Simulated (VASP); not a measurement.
# Gap, carriers and strain in AlN

Aim: the gap of AlN, the masses at its band edges and their response to strain. The start is a cell from a database of measured crystal structures.

Method: LDA; plane waves and PAW (Al, N), in the first sound run; inputs show where later runs differ, in VASP 6.6.1.

The database entry behind the starting cell differs from later determinations by our own check (inner coordinate u about 0.002 short), so it need not match the best structure at ambient conditions.

### 1. Starting point

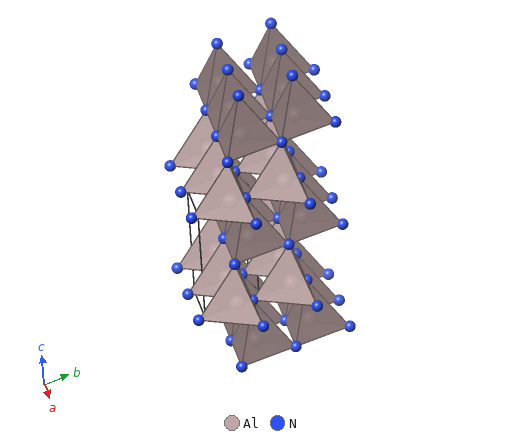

Start, viewed slightly off an axis; aluminium light grey, nitrogen blue. 3×2×2 cells are drawn. Some periodic images of atoms are drawn too.

Coordinates:

```cif
data_structure
_symmetry_space_group_name_H-M 'P 1'
_symmetry_Int_Tables_number 1
_cell_length_a 3.1130
_cell_length_b 3.1130
_cell_length_c 4.9810
_cell_angle_alpha 90.000
_cell_angle_beta 90.000
_cell_angle_gamma 120.000
_cell_volume 41.80
loop_
_atom_site_label
_atom_site_type_symbol
_atom_site_fract_x
_atom_site_fract_y
_atom_site_fract_z
_atom_site_occupancy
Al1 Al 0.33333 0.66667 0.00000 1
Al2 Al 0.66667 0.33333 0.50000 1
N3 N 0.33333 0.66667 0.38000 1
N4 N 0.66667 0.33333 0.88000 1
```

### 2. Relaxation of the atoms

The cell is kept as given; the atoms are relaxed first, so that no residual force shifts the band edges.

INCAR

```
SYSTEM = AlN
PREC = Accurate
ENCUT = 520
EDIFF = 1E-06
NELM = 100
ISMEAR = 0
SIGMA = 0.02
LREAL = .FALSE.
ALGO = Normal
GGA = CA
NBANDS = 14
LORBIT = 11
LWAVE = .FALSE.
LCHARG = .FALSE.
KPAR = 4
IBRION = 2
NSW = 40
ISIF = 2
EDIFFG = -0.005
```

POSCAR

```
AlN
1.0
    3.1130000000      0.0000000000      0.0000000000
   -1.5565000000      2.6959370000      0.0000000000
    0.0000000000      0.0000000000      4.9810000000
Al N
2 2
Direct
    0.3333330000      0.6666670000      0.0000000000
    0.6666670000      0.3333330000      0.5000000000
    0.3333330000      0.6666670000      0.3800000000
    0.6666670000      0.3333330000      0.8800000000
```

KPOINTS

```
Automatic mesh
0
Gamma
10 10 6
0 0 0
```

The projector-augmented-wave data sets are Al and N (LDA family, release 64).

On the command line:

```sh
mpirun -np 4 vasp_std
```

The log of the run:

```text
[banner, memory and clock lines left out]
running    4 mpi-ranks, on    1 nodes
 distrk:  each k-point on    1 cores,    4 groups
 distr:  one band on    1 cores,    1 groups

 POSCAR found type information on POSCAR AlN
 POSCAR found :  2 types and       4 ions
 LDA part: xc-table for (Slater(with rela. corr.)+CA(PZ))
 , standard interpolation
 POSCAR, INCAR and KPOINTS ok, starting setup
 FFT: planning ... GRIDC
 FFT: planning ... GRID_SOFT
 FFT: planning ... GRID
 WAVECAR not read
 entering main loop
       N       E                     dE             d eps       ncg     rms          rms(c)
DAV:   1     0.428176489472E+02    0.42818E+02   -0.75069E+03  1568   0.102E+03
DAV:   2    -0.342664898358E+02   -0.77084E+02   -0.70870E+02  2186   0.195E+02
DAV:   3    -0.378530616028E+02   -0.35866E+01   -0.35697E+01  2132   0.437E+01
DAV:   4    -0.378748655205E+02   -0.21804E-01   -0.21802E-01  1730   0.413E+00
DAV:   5    -0.378750832695E+02   -0.21775E-03   -0.21772E-03  2096   0.406E-01    0.122E+01
DAV:   6    -0.329361890661E+02    0.49389E+01   -0.14204E+01  1808   0.274E+01    0.439E+00
DAV:   7    -0.328896682993E+02    0.46521E-01   -0.62544E-01  1826   0.525E+00    0.279E+00
DAV:   8    -0.328339765904E+02    0.55692E-01   -0.81481E-02  1874   0.258E+00    0.381E-01
DAV:   9    -0.328296188741E+02    0.43577E-02   -0.10746E-02  2036   0.733E-01    0.219E-01
DAV:  10    -0.328297890269E+02   -0.17015E-03   -0.78388E-04  1838   0.193E-01    0.109E-01
DAV:  11    -0.328297355577E+02    0.53469E-04   -0.11472E-04  2012   0.845E-02    0.208E-02
DAV:  12    -0.328297352013E+02    0.35640E-06   -0.20589E-06  1756   0.114E-02
   1 F= -.32829735E+02 E0= -.32829735E+02  d E =-.328297E+02
 curvature:   0.00 expect dE= 0.000E+00 dE for cont linesearch  0.000E+00
 trial: gam= 0.00000 g(F)=  0.275E-02 g(S)=  0.000E+00 ort = 0.000E+00 (trialstep = 0.100E+01)
 search vector abs. value=  0.275E-02
 bond charge predicted
       N       E                     dE             d eps       ncg     rms          rms(c)
DAV:   1    -0.328307754545E+02   -0.10399E-02   -0.28206E-01  1586   0.424E+00    0.895E-02
DAV:   2    -0.328308950763E+02   -0.11962E-03   -0.35123E-03  2018   0.450E-01    0.531E-02
DAV:   3    -0.328307813129E+02    0.11376E-03   -0.14153E-04  1790   0.123E-01    0.152E-02
DAV:   4    -0.328307811976E+02    0.11527E-06   -0.67260E-05  1976   0.598E-02    0.888E-03
DAV:   5    -0.328307807782E+02    0.41941E-06   -0.21828E-06  1486   0.123E-02
   2 F= -.32830781E+02 E0= -.32830781E+02  d E =-.104558E-02
 trial-energy change:   -0.001046  1 .order   -0.001058   -0.002747    0.000630
 step:   0.8099(harm=  0.8134)  dis= 0.00466  next Energy=   -32.830841 (dE=-0.111E-02)
 bond charge predicted
       N       E                     dE             d eps       ncg     rms          rms(c)
DAV:   1    -0.328308405810E+02   -0.59383E-04   -0.10169E-02  1598   0.803E-01    0.171E-02
DAV:   2    -0.328308439754E+02   -0.33944E-05   -0.12270E-04  1982   0.846E-02    0.102E-02
DAV:   3    -0.328308396627E+02    0.43126E-05   -0.55305E-06  1862   0.244E-02    0.274E-03
DAV:   4    -0.328308396942E+02   -0.31502E-07   -0.25025E-06  1496   0.114E-02
   3 F= -.32830840E+02 E0= -.32830840E+02  d E =-.110449E-02
 curvature:  -0.41 expect dE=-0.222E-07 dE for cont linesearch -0.222E-07
 trial: gam=-0.00444 g(F)=  0.547E-07 g(S)=  0.000E+00 ort = 0.123E-04 (trialstep = 0.962E+00)
 search vector abs. value=  0.101E-09
 reached required accuracy - stopping structural energy minimisation
```

Wall time 24 s (4 MPI ranks of AMD EPYC 7R43, shared host); peak memory 0.5 GiB; 91 s of CPU time.

The logs omit lines about the potential files and the build; timing stands in the text.

From OUTCAR (step 2):

```text
ion  position               nearest neighbor table
   1  0.333  0.667  0.000-   3 1.89   4 1.89   4 1.89   4 1.89   2 3.07   2 3.07   2 3.07   2 3.07
                             2 3.07   2 3.07
   2  0.667  0.333  0.500-   4 1.89   3 1.89   3 1.89   3 1.89   1 3.07   1 3.07   1 3.07   1 3.07
                             1 3.07   1 3.07
   3  0.333  0.667  0.380-   1 1.89   2 1.89   2 1.89   2 1.89
   4  0.667  0.333  0.880-   2 1.89   1 1.89   1 1.89   1 1.89

  LATTYP: Found a hexagonal cell.
 ALAT       =     3.1130000000
 C/A-ratio  =     1.6000642467

 Subroutine GETGRP returns: Found 12 space group operations
 (whereof  6 operations were pure point group operations)

The static configuration has the point symmetry C_3v.
 The point group associated with its full space group is C_6v.

 Found     56 irreducible k-points:

   k-points           NKPTS =     56   k-points in BZ     NKDIM =     56   number of bands    NBANDS=     14

   dimension x,y,z NGX =    24 NGY =   24 NGZ =   40
   dimension x,y,z NGXF=    48 NGYF=   48 NGZF=   80

   ENCUT  =  520.0 eV  38.22 Ry    6.18 a.u.   5.79  5.79  9.26*2*pi/ulx,y,z

   NELECT =      16.0000    total number of electrons

 k-points in reciprocal lattice and weights: Automatic mesh
   0.00000000  0.00000000  0.00000000       0.002
   0.10000000  0.00000000  0.00000000       0.010
   0.20000000  0.00000000  0.00000000       0.010
   0.30000000 -0.00000000  0.00000000       0.010
   0.40000000  0.00000000  0.00000000       0.010
   0.50000000 -0.00000000  0.00000000       0.005
   0.10000000  0.10000000  0.00000000       0.010
   0.20000000  0.10000000  0.00000000       0.020
   0.30000000  0.10000000  0.00000000       0.020
[...]
0.40000000  0.20000000  0.50000000       0.010
   0.30000000  0.30000000  0.50000000       0.010

 average (electrostatic) potential at core
       1 -69.9623       2 -69.9622       3 -59.9176       4 -59.9176

 E-fermi :   6.0524

 k-point     1 :       0.0000    0.0000    0.0000
  band No.  band energies     occupation
    ...
      4       5.0089      2.00000
      5       5.0090      2.00000
      6       5.6658      2.00000
      7       5.6659      2.00000
      8       5.8873      2.00000
      9      10.1050      0.00000
     10      12.4129      0.00000
     11      16.3559      0.00000
     12      16.8158      0.00000
     13      16.8158      0.00000
    ...

 k-point     2 :       0.1000    0.0000    0.0000
  band No.  band energies     occupation
    ...
      4       4.4233      2.00000
      5       4.8433      2.00000
      6       5.1040      2.00000
      7       5.6451      2.00000
      8       5.8300      2.00000
      9      10.6661      0.00000
     10      12.9170      0.00000
     11      15.8255      0.00000
     12      16.0355      0.00000
     13      17.1786      0.00000
    ...

 k-point     3 :       0.2000    0.0000    0.0000
  band No.  band energies     occupation
    ...
      4       3.1077      2.00000
      5       3.9966      2.00000
      6       4.4844      2.00000
      7       5.5414      2.00000
      8       5.6225      2.00000
      9      11.6650      0.00000
     10      13.5491      0.00000
     11      14.4316      0.00000
     12      15.4591      0.00000
     13      17.6980      0.00000
    ...

  Total       -1.1184601     -1.1184600     -0.9954606      0.0000000      0.0000000     -0.0000000
  in kB      -42.8672555    -42.8672529    -38.1530498      0.0000000      0.0000000     -0.0000000
  external PRESSURE =     -41.2958527 kB  Pullay stress =       0.0000000 kB

  energy-cutoff  :      520.00
  volume of cell :       41.80
      direct lattice vectors                 reciprocal lattice vectors
     3.113000000  0.000000000  0.000000000     0.321233537  0.185464275  0.000000000
    -1.556500000  2.695937000  0.000000000     0.000000000  0.370928549  0.000000000
     0.000000000  0.000000000  4.981000000     0.000000000  0.000000000  0.200762899

 POSITION                                       TOTAL-FORCE (eV/Angst)
 -----------------------------------------------------------------------------------
     -0.00000      1.79729      4.97634        -0.000000      0.000000     -0.000532
      1.55650      0.89864      2.48584         0.000000      0.000000     -0.000532
     -0.00000      1.79729      1.89744         0.000000      0.000000      0.000532
      1.55650      0.89864      4.38794        -0.000000     -0.000000      0.000532
 -----------------------------------------------------------------------------------
    total drift:                               -0.000851      0.000491      0.002273

  FREE ENERGIE OF THE ION-ELECTRON SYSTEM (eV)
  ---------------------------------------------------
  free  energy   TOTEN  =       -32.8308396942 eV

  energy  without entropy=      -32.8308396942  energy(sigma->0) =      -32.83083969

 reached required accuracy - stopping structural energy minimisation

 total charge
# of ion       s       p       d       tot
------------------------------------------
    1        0.375   0.450   0.000   0.825
    2        0.375   0.450   0.000   0.825
    3        1.210   2.609   0.000   3.819
    4        1.210   2.609   0.000   3.819
--------------------------------------------------
tot          3.169   6.119   0.000   9.288

[... 3 further parts left out ...]
```

The gap is read on the k-mesh alone, so it is an upper bound where the band edges lie off the mesh. The run keeps the 12 symmetry operations of its start, so it cannot find a distortion of lower symmetry.

Step by step:

| step | energy less that of the first step (eV) | largest force (eV/Å) |
| --- | --- | --- |
| 1 | 0.0000 | 0.1193 |
| 2 | -0.0010 | 0.0274 |
| 3 | -0.0011 | 0.0005 |

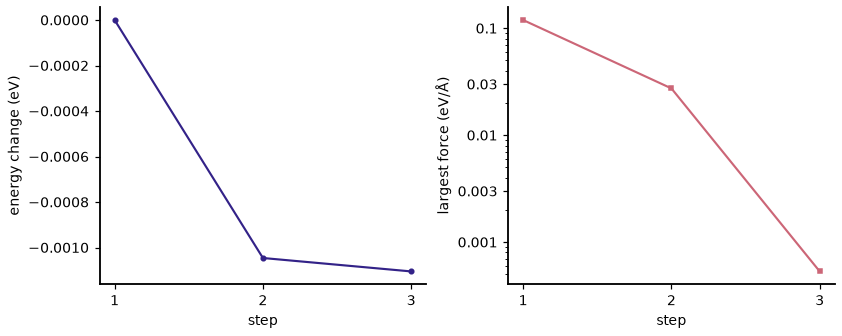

Energy and largest force along the relaxation.

This step gave:

```yaml
scf_cycles: 21
electrons: 16
bands: 14
irreducible_k_points: 56
symmetry_operations: 12
free_energy_toten: -32.83 eV
fermi_energy: 6.052 eV
pressure: -4.130 GPa
metallic: no
valence_top_at_k: 0, 0, 0
conduction_bottom_at_k: 0, 0, 0
least_direct_gap_at_k: 0, 0, 0
gap_on_the_k_mesh: 4.218 eV
least_direct_gap_on_the_k_mesh: 4.218 eV
```

The relaxation ends 0.3 meV an atom lower, with a largest force of 5.3e-4 eV/Å.

### 3. Bands on a dense mesh

A dense even mesh and a path are solved together, since either alone can miss a band edge.

Edit INCAR of step 2 so:

```diff
@@ -10,3 +10,3 @@
 GGA = CA
-NBANDS = 14
+NBANDS = 22
 LORBIT = 11
@@ -15,5 +15,2 @@
 KPAR = 4
-IBRION = 2
-NSW = 40
 ISIF = 2
-EDIFFG = -0.005
```

POSCAR

```
AlN
1.0
    3.1130000000      0.0000000000      0.0000000000
   -1.5565000000      2.6959370000      0.0000000000
    0.0000000000      0.0000000000      4.9810000000
Al N
2 2
Direct
    0.3333330000      0.6666670000      0.9990641187
    0.6666670000      0.3333330000      0.4990641187
    0.3333330000      0.6666670000      0.3809358813
    0.6666670000      0.3333330000      0.8809358813
```

KPOINTS

```
Automatic mesh
0
Gamma
14 14 8
0 0 0
```

KPOINTS_OPT

```
Line mode
24
Line-mode
Reciprocal
  0.00000000   0.00000000   0.00000000 GAMMA
  0.50000000   0.00000000   0.00000000 M

  0.50000000   0.00000000   0.00000000 M
  0.33333333   0.33333333   0.00000000 K

  0.33333333   0.33333333   0.00000000 K
  0.00000000   0.00000000   0.00000000 GAMMA

  0.00000000   0.00000000   0.00000000 GAMMA
  0.00000000   0.00000000   0.50000000 A

  0.00000000   0.00000000   0.50000000 A
  0.50000000   0.00000000   0.50000000 L

  0.50000000   0.00000000   0.50000000 L
  0.33333333   0.33333333   0.50000000 H

  0.33333333   0.33333333   0.50000000 H
  0.00000000   0.00000000   0.50000000 A

  0.50000000   0.00000000   0.50000000 L
  0.50000000   0.00000000   0.00000000 M

  0.33333333   0.33333333   0.00000000 K
  0.33333333   0.33333333   0.50000000 H
```

On the command line:

```sh
mpirun -np 4 vasp_std
```

The log of the run:

```text
[... set-up lines as in an earlier step ...]
 entering main loop
       N       E                     dE             d eps       ncg     rms          rms(c)
DAV:   1     0.321085196467E+02    0.32109E+02   -0.69416E+03  5280   0.651E+02
DAV:   2    -0.351762007782E+02   -0.67285E+02   -0.63160E+02  6698   0.149E+02
DAV:   3    -0.378609761808E+02   -0.26848E+01   -0.26680E+01  6646   0.270E+01
DAV:   4    -0.378741501273E+02   -0.13174E-01   -0.13173E-01  6036   0.224E+00
DAV:   5    -0.378742795965E+02   -0.12947E-03   -0.12947E-03  6642   0.217E-01    0.122E+01
DAV:   6    -0.329400960767E+02    0.49342E+01   -0.75902E+00  6000   0.174E+01    0.418E+00
DAV:   7    -0.328940454891E+02    0.46051E-01   -0.51641E-01  6480   0.366E+00    0.288E+00
DAV:   8    -0.328337832110E+02    0.60262E-01   -0.77147E-02  5880   0.177E+00    0.419E-01
DAV:   9    -0.328307228290E+02    0.30604E-02   -0.47360E-03  6564   0.450E-01    0.243E-01
DAV:  10    -0.328309349358E+02   -0.21211E-03   -0.82622E-04  5772   0.149E-01    0.164E-01
DAV:  11    -0.328308460160E+02    0.88920E-04   -0.11702E-04  6318   0.649E-02    0.273E-02
DAV:  12    -0.328308451772E+02    0.83882E-06   -0.21083E-06  6114   0.839E-03
   1 F= -.32830845E+02 E0= -.32830845E+02  d E =-.101144E-13
 Start KPOINTS_OPT (optional k-point list driver)
k-point batch [1-120\216]
       N       E                     dE             ncg
DAV:   1     0.930983423918E+04   -0.34712E+05     5288
DAV:   2     0.194443039669E+04   -0.73654E+04     6646
DAV:   3     0.164028500709E+04   -0.30415E+03     6622
DAV:   4     0.163880238479E+04   -0.14826E+01     5970
DAV:   5     0.163878753309E+04   -0.14852E-01     6426
DAV:   6     0.163878731280E+04   -0.22029E-03     6030
DAV:   7     0.163878730944E+04   -0.33571E-05     5448
DAV:   8     0.163878730902E+04   -0.42156E-06     4144
k-point batch [121-216\216]
       N       E                     dE             ncg
DAV:   1     0.161049593346E+05   -0.52827E+05     4224
DAV:   2     0.105576843341E+05   -0.55473E+04     5388
DAV:   3     0.103452324984E+05   -0.21245E+03     5316
DAV:   4     0.103441656612E+05   -0.10668E+01     4854
DAV:   5     0.103441546346E+05   -0.11027E-01     5248
DAV:   6     0.103441544710E+05   -0.16358E-03     4818
DAV:   7     0.103441544686E+05   -0.24473E-05     4368
DAV:   8     0.103441544683E+05   -0.29370E-06     3320
```

Wall time 57 s (4 MPI ranks); peak memory 0.9 GiB; 3.7 min of CPU time.

OUTCAR, selected parts (step 3):

```text
 Found    120 irreducible k-points:

   k-points           NKPTS =    120   k-points in BZ     NKDIM =    120   number of bands    NBANDS=     22

   NELECT =      16.0000    total number of electrons

 E-fermi :   5.9779

 k-point     1 :       0.0000    0.0000    0.0000
  band No.  band energies     occupation
    ...
      4       5.0092      2.00000
      5       5.0092      2.00000
      6       5.6661      2.00000
      7       5.6661      2.00000
      8       5.8876      2.00000
      9      10.1051      0.00000
     10      12.4128      0.00000
     11      16.3562      0.00000
     12      16.8156      0.00000
     13      16.8156      0.00000
    ...

 k-point     2 :       0.0714    0.0000    0.0000
  band No.  band energies     occupation
    ...
      4       4.6985      2.00000
      5       4.9203      2.00000
      6       5.3569      2.00000
      7       5.6576      2.00000
      8       5.8597      2.00000
      9      10.4144      0.00000
     10      12.6880      0.00000
     11      16.0848      0.00000
     12      16.3576      0.00000
     13      17.0035      0.00000
    ...

  Total       -1.1255179     -1.1255178     -1.0033383      0.0000000      0.0000000      0.0000000
  in kB      -43.1377601    -43.1377575    -38.4549784      0.0000000      0.0000000      0.0000000
  external PRESSURE =     -41.5768320 kB  Pullay stress =       0.0000000 kB

 POSITION                                       TOTAL-FORCE (eV/Angst)
 -----------------------------------------------------------------------------------
     -0.00000      1.79729      4.97634         0.000000     -0.000000      0.000036
      1.55650      0.89864      2.48584        -0.000000      0.000000      0.000036
     -0.00000      1.79729      1.89744        -0.000000     -0.000000     -0.000036
      1.55650      0.89864      4.38794         0.000000     -0.000000     -0.000036
 -----------------------------------------------------------------------------------
    total drift:                               -0.000850      0.000491      0.000502

  FREE ENERGIE OF THE ION-ELECTRON SYSTEM (eV)
  ---------------------------------------------------
  free  energy   TOTEN  =       -32.8308451772 eV

  energy  without entropy=      -32.8308451772  energy(sigma->0) =      -32.83084518

[... 7 parts as in an earlier step ...]

[... 7 further parts left out ...]
```

This step gave:

- SCF cycles: 12
- bands: 22
- irreducible k-points: 120
- Fermi energy: 5.978 eV
- pressure: -4.158 GPa
- least gap on mesh and path: 4.217 eV
- least direct gap on mesh and path: 4.218 eV

Electronic bands along the path, in eV, zero at the valence-band top; v1 is the highest filled band, c1 the lowest empty one:

| point | v4 | v3 | v2 | v1 | c1 | c2 | c3 | c4 |
| --- | --- | --- | --- | --- | --- | --- | --- | --- |
| Γ | -0.88 | -0.22 | -0.22 | 0.00 | 4.22 | 6.53 | 10.47 | 10.93 |
| M | -3.38 | -2.12 | -1.81 | -0.70 | 5.64 | 5.68 | 8.07 | 10.13 |
| K | -3.82 | -2.48 | -2.41 | -2.41 | 4.90 | 8.21 | 9.52 | 9.52 |
| Γ | -0.88 | -0.22 | -0.22 | 0.00 | 4.22 | 6.53 | 10.47 | 10.93 |
| A | -0.56 | -0.56 | -0.56 | -0.56 | 6.40 | 6.40 | 10.13 | 10.13 |
| L | -1.49 | -1.49 | -1.38 | -1.38 | 5.18 | 5.18 | 9.07 | 9.07 |
| H | -3.91 | -3.91 | -0.80 | -0.80 | 7.28 | 7.28 | 7.69 | 7.69 |
| A | -0.56 | -0.56 | -0.56 | -0.56 | 6.40 | 6.40 | 10.13 | 10.13 |
| jump to L | -1.49 | -1.49 | -1.38 | -1.38 | 5.18 | 5.18 | 9.07 | 9.07 |
| M | -3.38 | -2.12 | -1.81 | -0.70 | 5.64 | 5.68 | 8.07 | 10.13 |
| jump to K | -3.82 | -2.48 | -2.41 | -2.41 | 4.90 | 8.21 | 9.52 | 9.52 |
| H | -3.91 | -3.91 | -0.80 | -0.80 | 7.28 | 7.28 | 7.69 | 7.69 |

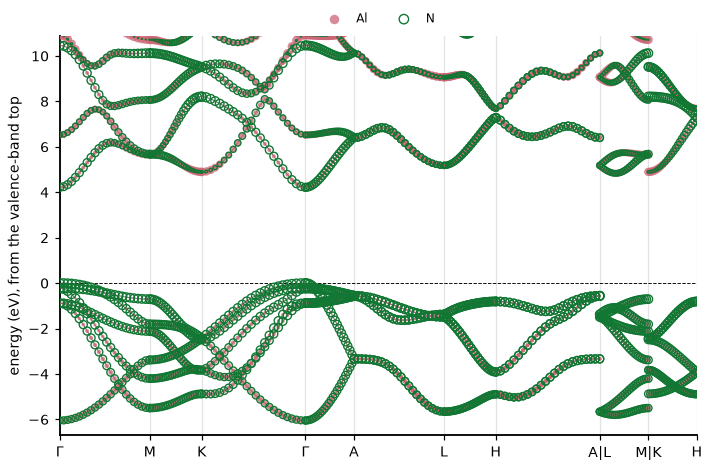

Electronic bands along the path; dots are coloured as in the legend, and their area grows with the weight.

On this path the gap is direct, 4.22 eV, with the valence top at Γ and the conduction bottom at Γ.

(Continued in part 2 of 9.)

[Lines on the potential files, build, host, timing and source positions are cut from VASP's logs without a mark.]

[Logs are printed without paths, hosts, clocks, repeated set-up lines and the standing remarks that a program may print on its own settings, such as how far it seeks lower states.]

[Hosts, paths, dates, database ids (printed as entryN), source tags and the programs' standing remarks are cut or masked in the printed files.]

[In band tables of VASP the shares of atoms and orbitals are scaled to a sum of 1 inside the atoms' spheres.]
